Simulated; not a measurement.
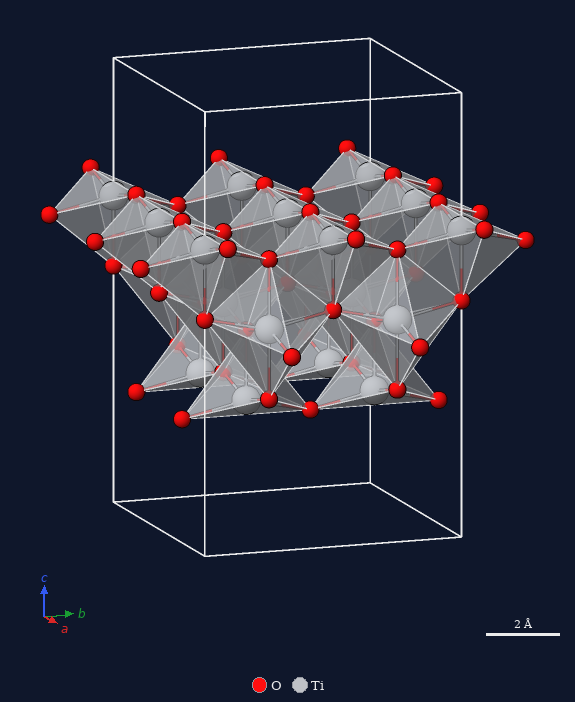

*The input geometry (polyhedral view of the 2 × 2 repeat of the cell, with the vacuum cut short, seen slightly off an axis; polyhedra are completed across the faces of the cell).*

## Run report: TiO₂, geometry relaxation (part 1 of 2)

The run: geometry relaxation of TiO₂ (slab, 9 atoms in the cell). Method and program: DFT PBEsol, scalar-relativistic, plane waves, PAW, no spin polarisation.

The structure derives from an entry of the Crystallography Open Database.

## What the program printed
```
Engine: dft, x86_64-unknown-linux-gnu
Pseudopotentials: kind: paw
Pseudopotential: O, paw, valence charge 6, recommended cutoff 420 eV (normal), O.paw
Pseudopotential: Ti, paw, valence charge 12, recommended cutoff 420 eV (normal), Ti.paw
Functional definition: PBEsol
  exchange = pbesol_x
  correlation = pbesol_c
Crystal: 9 atoms, lattice volume = 292.571 Å³
Basis set: ecut = 420 eV, 5693 PW (Γ), exchange–correlation on 54×54×288 points (8 copies of the dense FFT grid, shifted against one another)
Bands: 45, of which v1, the nominal top of the filled ones, is band 36 counted from 1 (35 counted from 0)
Symmetry: 4 space group operations
k-points: 16 of 49
Non-local potential: O, projectors of the file, l = 0: 2, l = 1: 2, l = 2: 1
Non-local potential: Ti, projectors of the file, l = 0: 3, l = 1: 2, l = 2: 3, l = 3: 1
PAW form: soft (Blöchl's): semilocal exchange-correlation on the pseudo side does not see the compensation charge
PAW frozen core: O, regenerated for the run's functional, and the local potential with it (the file was generated under x = pbe(κ = 0.804, μ = 0.2195149727645171), c = pbe(β = 0.06672455060314922))
PAW frozen core: Ti, regenerated for the run's functional, and the local potential with it (the file was generated under x = pbe(κ = 0.804, μ = 0.2195149727645171), c = pbe(β = 0.06672455060314922))
PAW one-centre angular grid: O, 110 points (default); XC on 64 Gauss nodes
PAW one-centre angular grid: Ti, 590 points (default); XC on 64 Gauss nodes
Initial density: superposition of atomic densities (neutral atoms: chi_scale 0, normalization atom), corrected by the library's trained network
Initial wavefunctions: pseudopotential atomic-orbital guess
Functional: x = pbesol(κ = 0.804, μ = 0.12345679012345678), c = pbesol(β = 0.046)
SCF iter   1: F=—  HF=-10797.435351 eV  |F-HF|=—  |Δ(HF+E_count)|=         —  Δρ=9.95e-3  dr2=2.36e-1  ethr=1.77e-3  p=0.000 e·Å  D=1.18e-14 V/Å  ΔV_dip=-0.00 eV  dr2_dipole=5.22e-9  V_vac-E_F(+/−)=4.69/4.69 eV  ⟨swp⟩=6.2  Hψ=2852  notcnv=0
efield: sawtooth ramp at fractional position 0.9500 (placed from the atoms, in the widest stretch of the axis that holds none; the zero of the levels goes with the place), width 0.1000; the density the first Hamiltonian is built on has a dipole p = 0.000 e·Å; the dipole correction subtracts the counter field D = 1.18e-14 V/Å, which shifts the + side's vacuum level by -0.00 eV against the − side's; the planar-averaged density in the ramp window peaks in size at 2.6e-5 e/Å³
preconditioner: auto → Resta (q_TF=auto, 2.160 Å⁻¹)  ε∞=3.7  [insulator: Δε(μ)=1.672 eV  Ē_g=9.165 eV  σ=0.050 eV  W_gap=1.00  n_scr=50 (ndim 8)  ℏωp=15.0 eV  f_vac=0.610  D(μ)=0.00/eV (n_scr^D=0)  ε∞_Penn≈3.7  vacuum switching on, ρ_ref=6.1e-3 e/Å³]
SCF iter   2: F=—  HF=-10797.410573 eV  |F-HF|=—  |Δ(HF+E_count)|=   2.48e-2  Δρ=7.07e-3  dr2=1.49e-1  ethr=3.28e-4  p=0.000 e·Å  D=5.79e-6 V/Å  ΔV_dip=-0.00 eV  dr2_dipole=1.19e-9  V_vac-E_F(+/−)=4.85/4.85 eV  ⟨swp⟩=2.0  Hψ=1333  notcnv=0  defer=43
SCF iter   3: F=—  HF=-10797.386178 eV  |F-HF|=—  |Δ(HF+E_count)|=   2.44e-2  Δρ=1.82e-3  dr2=7.67e-3  ethr=2.06e-4  p=0.000 e·Å  D=1.26e-6 V/Å  ΔV_dip=-0.00 eV  dr2_dipole=3.92e-10  V_vac-E_F(+/−)=4.86/4.86 eV  ⟨swp⟩=2.1  Hψ=1069  notcnv=0  defer=43
SCF iter   4: F=—  HF=-10797.385553 eV  |F-HF|=—  |Δ(HF+E_count)|=   6.25e-4  Δρ=7.69e-4  dr2=1.72e-3  ethr=1.07e-5  p=-0.000 e·Å  D=-6.25e-6 V/Å  ΔV_dip=0.00 eV  dr2_dipole=3.61e-10  V_vac-E_F(+/−)=4.94/4.94 eV  ⟨swp⟩=2.0  Hψ=1097  notcnv=0  defer=43
SCF iter   5: F=—  HF=-10797.385505 eV  |F-HF|=—  |Δ(HF+E_count)|=   4.85e-5  Δρ=3.20e-4  dr2=2.11e-4  ethr=2.39e-6  p=-0.000 e·Å  D=-5.39e-6 V/Å  ΔV_dip=0.00 eV  dr2_dipole=3.11e-10  V_vac-E_F(+/−)=4.95/4.95 eV  ⟨swp⟩=2.0  Hψ=989  notcnv=0  defer=43
SCF iter   6: F=—  HF=-10797.385605 eV  |F-HF|=—  |Δ(HF+E_count)|=   1.00e-4  Δρ=1.00e-4  dr2=3.57e-5  ethr=2.93e-7  p=0.000 e·Å  D=1.93e-6 V/Å  ΔV_dip=-0.00 eV  dr2_dipole=4.65e-10  V_vac-E_F(+/−)=4.97/4.97 eV  ⟨swp⟩=2.0  Hψ=964  notcnv=0  defer=43
iter 7 did not close the SCF: its close was put off until two iterations running show no level that it waits for move by more than its bar (scf_convergence_deferred on its scf_iter line)
SCF iter   7: F=-10797.385609 eV  HF=-10797.385608 eV  |F-HF|=1.71e-6  |Δ(HF+E_count)|=   2.78e-6  Δρ=4.63e-5  dr2=6.96e-6  ethr=1.39e-8  p=-0.000 e·Å  D=-5.56e-7 V/Å  ΔV_dip=0.00 eV  dr2_dipole=1.15e-12  V_vac-E_F(+/−)=4.98/4.98 eV  ⟨swp⟩=10.8  Hψ=3261  notcnv=0
iter 8 did not close the SCF: its close was put off until two iterations running show no level that it waits for move by more than its bar (scf_convergence_deferred on its scf_iter line)
SCF iter   8: F=-10797.385612 eV  HF=-10797.385611 eV  |F-HF|=2.06e-7  |Δ(HF+E_count)|=   3.63e-6  Δρ=1.99e-5  dr2=1.40e-6  ethr=9.66e-9  p=-0.000 e·Å  D=-2.03e-6 V/Å  ΔV_dip=0.00 eV  dr2_dipole=1.34e-10  V_vac-E_F(+/−)=4.98/4.98 eV  ⟨swp⟩=3.3  Hψ=2561  notcnv=0
SCF iter   9: F=-10797.385612 eV  HF=-10797.385612 eV  |F-HF|=5.19e-8  |Δ(HF+E_count)|=   7.92e-7  Δρ=7.91e-6  dr2=2.04e-7  ethr=1.94e-9  p=0.000 e·Å  D=1.29e-8 V/Å  ΔV_dip=-0.00 eV  dr2_dipole=4.05e-12  V_vac-E_F(+/−)=4.98/4.98 eV  ⟨swp⟩=3.1  Hψ=2385  notcnv=0
SCF 1 converged in 9 iterations: F = -10797.385612 eV  dr2 = 2.04e-7
  greatest PAW one-centre occupation: 0.999 electrons in one spin orbital (limit 2), on the Ti atom at site 4 (counted from 0), in its partial waves of l = 0
relax step   1: F+E_penalty+E_count = -10797.38561214 eV  Δ(F+E_penalty+E_count) = +0.000e0 eV  max|allowed force component| = 1.507e0 eV/Å  Δτ_max = 0.0000 Å  (9 SCF iters, dr2 threshold 1.00e-5 eV, accepted)
Initial density: handed on by an earlier stage of this run
Initial wavefunctions: those handed on with the density
iter 1 solved again at ethr=5.82e-5 eV; its pass at ethr=3.10e-3 eV (dr2=4.19e-2 eV) is discarded
SCF iter   1: F=—  HF=-10797.485040 eV  |F-HF|=—  |Δ(HF+E_count)|=         —  Δρ=2.45e-3  dr2=4.24e-2  ethr=5.82e-5  p=0.000 e·Å  D=1.29e-8 V/Å  ΔV_dip=-0.00 eV  dr2_dipole=2.26e-11  V_vac-E_F(+/−)=5.00/5.00 eV  ⟨swp⟩=1.6  Hψ=2065  notcnv=0  defer=40
efield: sawtooth ramp at fractional position 0.9500 (handed on by an earlier solve), width 0.1000; the density the first Hamiltonian is built on has a dipole p = 0.000 e·Å; the dipole correction subtracts the counter field D = 1.29e-8 V/Å, which shifts the + side's vacuum level by -0.00 eV against the − side's; the planar-averaged density in the ramp window peaks in size at 7.5e-6 e/Å³
preconditioner: auto → Resta (q_TF=auto, 2.160 Å⁻¹)  ε∞=3.6  [insulator: Δε(μ)=1.762 eV  Ē_g=9.296 eV  σ=0.050 eV  W_gap=1.00  n_scr=50 (ndim 8)  ℏωp=15.0 eV  f_vac=0.611  D(μ)=0.00/eV (n_scr^D=0)  ε∞_Penn≈3.6  vacuum switching on, ρ_ref=6.3e-3 e/Å³]
SCF iter   2: F=—  HF=-10797.475850 eV  |F-HF|=—  |Δ(HF+E_count)|=   9.19e-3  Δρ=1.44e-3  dr2=8.43e-3  ethr=5.82e-5  p=-0.000 e·Å  D=-5.28e-6 V/Å  ΔV_dip=0.00 eV  dr2_dipole=5.81e-10  V_vac-E_F(+/−)=5.17/5.17 eV  ⟨swp⟩=2.0  Hψ=1025  notcnv=0  defer=40
SCF iter   3: F=—  HF=-10797.474287 eV  |F-HF|=—  |Δ(HF+E_count)|=   1.56e-3  Δρ=1.13e-3  dr2=6.02e-3  ethr=1.17e-5  p=-0.000 e·Å  D=-8.60e-7 V/Å  ΔV_dip=0.00 eV  dr2_dipole=8.37e-11  V_vac-E_F(+/−)=5.26/5.26 eV  ⟨swp⟩=2.0  Hψ=1137  notcnv=0  defer=40
SCF iter   4: F=—  HF=-10797.473469 eV  |F-HF|=—  |Δ(HF+E_count)|=   8.19e-4  Δρ=4.96e-4  dr2=9.20e-4  ethr=8.37e-6  p=-0.000 e·Å  D=-1.95e-6 V/Å  ΔV_dip=0.00 eV  dr2_dipole=1.57e-11  V_vac-E_F(+/−)=5.31/5.31 eV  ⟨swp⟩=2.0  Hψ=1038  notcnv=0  defer=40
SCF iter   5: F=—  HF=-10797.473413 eV  |F-HF|=—  |Δ(HF+E_count)|=   5.58e-5  Δρ=2.05e-4  dr2=1.70e-4  ethr=1.28e-6  p=-0.000 e·Å  D=-1.47e-6 V/Å  ΔV_dip=0.00 eV  dr2_dipole=2.74e-13  V_vac-E_F(+/−)=5.33/5.33 eV  ⟨swp⟩=2.0  Hψ=977  notcnv=0  defer=40
SCF iter   6: F=-10797.473459 eV  HF=-10797.473458 eV  |F-HF|=1.04e-6  |Δ(HF+E_count)|=   4.51e-5  Δρ=9.88e-5  dr2=3.40e-5  ethr=1.39e-7  p=-0.000 e·Å  D=-1.12e-6 V/Å  ΔV_dip=0.00 eV  dr2_dipole=1.26e-11  V_vac-E_F(+/−)=5.35/5.35 eV  ⟨swp⟩=10.3  Hψ=3303  notcnv=0
SCF 2 converged in 6 iterations: F = -10797.473459 eV  dr2 = 3.40e-5
relax step   2: F+E_penalty+E_count = -10797.47345893 eV  Δ(F+E_penalty+E_count) = -8.785e-2 eV  max|allowed force component| = 5.594e-1 eV/Å  Δτ_max = 0.0336 Å  (6 SCF iters, dr2 threshold 1.00e-4 eV, accepted)
SCF iter   1: F=—  HF=-10797.495995 eV  |F-HF|=—  |Δ(HF+E_count)|=         —  Δρ=2.35e-3  dr2=1.21e-2  ethr=3.94e-4  p=-0.000 e·Å  D=-1.12e-6 V/Å  ΔV_dip=0.00 eV  dr2_dipole=2.10e-11  V_vac-E_F(+/−)=5.38/5.38 eV  ⟨swp⟩=3.7  Hψ=1484  notcnv=0  defer=38
efield: sawtooth ramp at fractional position 0.9500 (handed on by an earlier solve), width 0.1000; the density the first Hamiltonian is built on has a dipole p = -0.000 e·Å; the dipole correction subtracts the counter field D = -1.12e-6 V/Å, which shifts the + side's vacuum level by +0.00 eV against the − side's; the planar-averaged density in the ramp window peaks in size at 6.2e-6 e/Å³
preconditioner: auto → Resta (q_TF=auto, 2.160 Å⁻¹)  ε∞=3.6  [insulator: Δε(μ)=1.636 eV  Ē_g=9.357 eV  σ=0.050 eV  W_gap=1.00  n_scr=50 (ndim 8)  ℏωp=15.0 eV  f_vac=0.613  D(μ)=0.00/eV (n_scr^D=0)  ε∞_Penn≈3.6  vacuum switching on, ρ_ref=6.3e-3 e/Å³]
SCF iter   2: F=—  HF=-10797.493236 eV  |F-HF|=—  |Δ(HF+E_count)|=   2.76e-3  Δρ=1.19e-3  dr2=3.45e-3  ethr=1.69e-5  p=-0.000 e·Å  D=-1.22e-6 V/Å  ΔV_dip=0.00 eV  dr2_dipole=3.88e-11  V_vac-E_F(+/−)=5.42/5.42 eV  ⟨swp⟩=2.8  Hψ=1255  notcnv=0  defer=37
SCF iter   3: F=—  HF=-10797.493382 eV  |F-HF|=—  |Δ(HF+E_count)|=   1.46e-4  Δρ=1.28e-3  dr2=5.17e-3  ethr=4.80e-6  p=-0.000 e·Å  D=-2.10e-7 V/Å  ΔV_dip=0.00 eV  dr2_dipole=3.30e-11  V_vac-E_F(+/−)=5.45/5.45 eV  ⟨swp⟩=2.1  Hψ=1058  notcnv=0  defer=37
SCF iter   4: F=—  HF=-10797.492620 eV  |F-HF|=—  |Δ(HF+E_count)|=   7.61e-4  Δρ=2.49e-4  dr2=2.38e-4  ethr=4.80e-6  p=0.000 e·Å  D=2.98e-7 V/Å  ΔV_dip=-0.00 eV  dr2_dipole=2.35e-12  V_vac-E_F(+/−)=5.48/5.48 eV  ⟨swp⟩=2.0  Hψ=1003  notcnv=0  defer=37
SCF iter   5: F=—  HF=-10797.492639 eV  |F-HF|=—  |Δ(HF+E_count)|=   1.84e-5  Δρ=1.55e-4  dr2=8.70e-5  ethr=3.31e-7  p=0.000 e·Å  D=1.83e-7 V/Å  ΔV_dip=-0.00 eV  dr2_dipole=1.49e-13  V_vac-E_F(+/−)=5.49/5.49 eV  ⟨swp⟩=2.0  Hψ=976  notcnv=0  defer=37
SCF iter   6: F=-10797.492646 eV  HF=-10797.492645 eV  |F-HF|=1.53e-6  |Δ(HF+E_count)|=   5.91e-6  Δρ=5.43e-5  dr2=1.07e-5  ethr=2.72e-8  p=0.000 e·Å  D=7.64e-8 V/Å  ΔV_dip=-0.00 eV  dr2_dipole=6.92e-12  V_vac-E_F(+/−)=5.50/5.50 eV  ⟨swp⟩=9.6  Hψ=3349  notcnv=0
SCF 3 converged in 6 iterations: F = -10797.492646 eV  dr2 = 1.07e-5
relax step   3: F+E_penalty+E_count = -10797.49264622 eV  Δ(F+E_penalty+E_count) = -1.919e-2 eV  max|allowed force component| = 2.718e-2 eV/Å  Δτ_max = 0.0295 Å  (6 SCF iters, dr2 threshold 1.96e-5 eV, accepted)
iter 1 solved again at ethr=1.47e-8 eV; its pass at ethr=3.10e-3 eV (dr2=1.06e-5 eV) is discarded
SCF iter   1: F=—  HF=-10797.492598 eV  |F-HF|=—  |Δ(HF+E_count)|=         —  Δρ=5.40e-5  dr2=1.06e-5  ethr=1.47e-8  p=0.000 e·Å  D=7.64e-8 V/Å  ΔV_dip=-0.00 eV  dr2_dipole=3.39e-12  V_vac-E_F(+/−)=5.50/5.50 eV  ⟨swp⟩=1.0  Hψ=1824  notcnv=0
efield: sawtooth ramp at fractional position 0.9500 (handed on by an earlier solve), width 0.1000; the density the first Hamiltonian is built on has a dipole p = 0.000 e·Å; the dipole correction subtracts the counter field D = 7.64e-8 V/Å, which shifts the + side's vacuum level by -0.00 eV against the − side's; the planar-averaged density in the ramp window peaks in size at 6.4e-6 e/Å³
preconditioner: auto → Resta (q_TF=auto, 2.160 Å⁻¹)  ε∞=3.6  [insulator: Δε(μ)=1.598 eV  Ē_g=9.364 eV  σ=0.050 eV  W_gap=1.00  n_scr=50 (ndim 8)  ℏωp=15.0 eV  f_vac=0.612  D(μ)=0.00/eV (n_scr^D=0)  ε∞_Penn≈3.6  vacuum switching on, ρ_ref=6.4e-3 e/Å³]
SCF iter   2: F=—  HF=-10797.492647 eV  |F-HF|=—  |Δ(HF+E_count)|=   4.93e-5  Δρ=3.68e-5  dr2=5.62e-6  ethr=1.47e-8  p=0.000 e·Å  D=3.45e-7 V/Å  ΔV_dip=-0.00 eV  dr2_dipole=4.57e-13  V_vac-E_F(+/−)=5.50/5.50 eV  ⟨swp⟩=2.1  Hψ=1085  notcnv=0
SCF iter   3: F=—  HF=-10797.492649 eV  |F-HF|=—  |Δ(HF+E_count)|=   1.08e-6  Δρ=2.50e-5  dr2=2.70e-6  ethr=7.81e-9  p=0.000 e·Å  D=2.57e-7 V/Å  ΔV_dip=-0.00 eV  dr2_dipole=9.44e-12  V_vac-E_F(+/−)=5.50/5.50 eV  ⟨swp⟩=2.0  Hψ=919  notcnv=0
SCF iter   4: F=—  HF=-10797.492650 eV  |F-HF|=—  |Δ(HF+E_count)|=   1.74e-6  Δρ=1.84e-5  dr2=1.05e-6  ethr=3.75e-9  p=0.000 e·Å  D=1.17e-6 V/Å  ΔV_dip=-0.00 eV  dr2_dipole=1.67e-11  V_vac-E_F(+/−)=5.50/5.50 eV  ⟨swp⟩=2.0  Hψ=972  notcnv=0
SCF iter   5: F=-10797.492650 eV  HF=-10797.492650 eV  |F-HF|=1.05e-8  |Δ(HF+E_count)|=   9.45e-8  Δρ=4.74e-6  dr2=4.19e-8  ethr=1.39e-10  p=0.000 e·Å  D=8.59e-7 V/Å  ΔV_dip=-0.00 eV  dr2_dipole=2.37e-12  V_vac-E_F(+/−)=5.50/5.50 eV  ⟨swp⟩=4.8  Hψ=2959  notcnv=0
SCF 4 converged in 5 iterations: F = -10797.492650 eV  dr2 = 4.19e-8
relax step   4: F+E_penalty+E_count = -10797.49265015 eV  Δ(F+E_penalty+E_count) = -3.934e-6 eV  max|allowed force component| = 2.861e-2 eV/Å  Δτ_max = 0.0000 Å  (5 SCF iters, accepted)
SCF iter   1: F=—  HF=-10797.493007 eV  |F-HF|=—  |Δ(HF+E_count)|=         —  Δρ=1.61e-4  dr2=1.61e-4  ethr=1.59e-6  p=0.000 e·Å  D=8.59e-7 V/Å  ΔV_dip=-0.00 eV  dr2_dipole=4.68e-11  V_vac-E_F(+/−)=5.50/5.50 eV  ⟨swp⟩=2.0  Hψ=1245  notcnv=0  defer=2
efield: sawtooth ramp at fractional position 0.9500 (handed on by an earlier solve), width 0.1000; the density the first Hamiltonian is built on has a dipole p = 0.000 e·Å; the dipole correction subtracts the counter field D = 8.59e-7 V/Å, which shifts the + side's vacuum level by -0.00 eV against the − side's; the planar-averaged density in the ramp window peaks in size at 6.3e-6 e/Å³
preconditioner: auto → Resta (q_TF=auto, 2.160 Å⁻¹)  ε∞=3.6  [insulator: Δε(μ)=1.600 eV  Ē_g=9.364 eV  σ=0.050 eV  W_gap=1.00  n_scr=50 (ndim 8)  ℏωp=15.0 eV  f_vac=0.612  D(μ)=0.00/eV (n_scr^D=0)  ε∞_Penn≈3.6  vacuum switching on, ρ_ref=6.4e-3 e/Å³]
SCF iter   2: F=—  HF=-10797.492967 eV  |F-HF|=—  |Δ(HF+E_count)|=   3.98e-5  Δρ=8.49e-5  dr2=4.01e-5  ethr=2.23e-7  p=-0.000 e·Å  D=-3.19e-7 V/Å  ΔV_dip=0.00 eV  dr2_dipole=2.20e-12  V_vac-E_F(+/−)=5.50/5.50 eV  ⟨swp⟩=2.0  Hψ=958  notcnv=0
SCF iter   3: F=—  HF=-10797.492800 eV  |F-HF|=—  |Δ(HF+E_count)|=   1.67e-4  Δρ=9.52e-5  dr2=3.47e-5  ethr=5.57e-8  p=-0.000 e·Å  D=-6.87e-7 V/Å  ΔV_dip=0.00 eV  dr2_dipole=1.90e-11  V_vac-E_F(+/−)=5.49/5.49 eV  ⟨swp⟩=2.0  Hψ=1005  notcnv=0
SCF iter   4: F=—  HF=-10797.492795 eV  |F-HF|=—  |Δ(HF+E_count)|=   5.67e-6  Δρ=2.84e-5  dr2=2.94e-6  ethr=4.81e-8  p=-0.000 e·Å  D=-2.94e-7 V/Å  ΔV_dip=0.00 eV  dr2_dipole=3.05e-15  V_vac-E_F(+/−)=5.49/5.49 eV  ⟨swp⟩=2.0  Hψ=940  notcnv=0
SCF iter   5: F=—  HF=-10797.492795 eV  |F-HF|=—  |Δ(HF+E_count)|=   1.98e-7  Δρ=1.13e-5  dr2=4.80e-7  ethr=4.08e-9  p=-0.000 e·Å  D=-2.38e-7 V/Å  ΔV_dip=0.00 eV  dr2_dipole=4.29e-13  V_vac-E_F(+/−)=5.49/5.49 eV  ⟨swp⟩=2.0  Hψ=930  notcnv=0
SCF iter   6: F=—  HF=-10797.492795 eV  |F-HF|=—  |Δ(HF+E_count)|=   2.27e-7  Δρ=7.70e-6  dr2=1.99e-7  ethr=6.66e-10  p=-0.000 e·Å  D=-4.28e-7 V/Å  ΔV_dip=0.00 eV  dr2_dipole=1.81e-13  V_vac-E_F(+/−)=5.49/5.49 eV  ⟨swp⟩=2.0  Hψ=967  notcnv=0
SCF iter   7: F=-10797.492795 eV  HF=-10797.492795 eV  |F-HF|=1.36e-8  |Δ(HF+E_count)|=   3.02e-8  Δρ=2.69e-6  dr2=2.13e-8  ethr=1.39e-10  p=-0.000 e·Å  D=-3.86e-7 V/Å  ΔV_dip=0.00 eV  dr2_dipole=1.30e-13  V_vac-E_F(+/−)=5.49/5.49 eV  ⟨swp⟩=9.4  Hψ=2664  notcnv=0
SCF 5 converged in 7 iterations: F = -10797.492795 eV  dr2 = 2.13e-8
relax step   5: F+E_penalty+E_count = -10797.49279481 eV  Δ(F+E_penalty+E_count) = -1.447e-4 eV  max|allowed force component| = 2.412e-3 eV/Å  Δτ_max = 0.0032 Å  (7 SCF iters, accepted)
```

Time and hardware: the PBEsol relaxation behind this (9 atoms in its input) took 1.8 min (wall time) on one thread of Intel Xeon at 2.7 GHz, with a peak memory of 0.55 GiB. Command: `dft run input.yaml --threads 1 --pin off --max-ram 2560MiB --backend cpu --events-out ev --progress --plain --runs-dir out`. The host was shared, and the program was a development build.
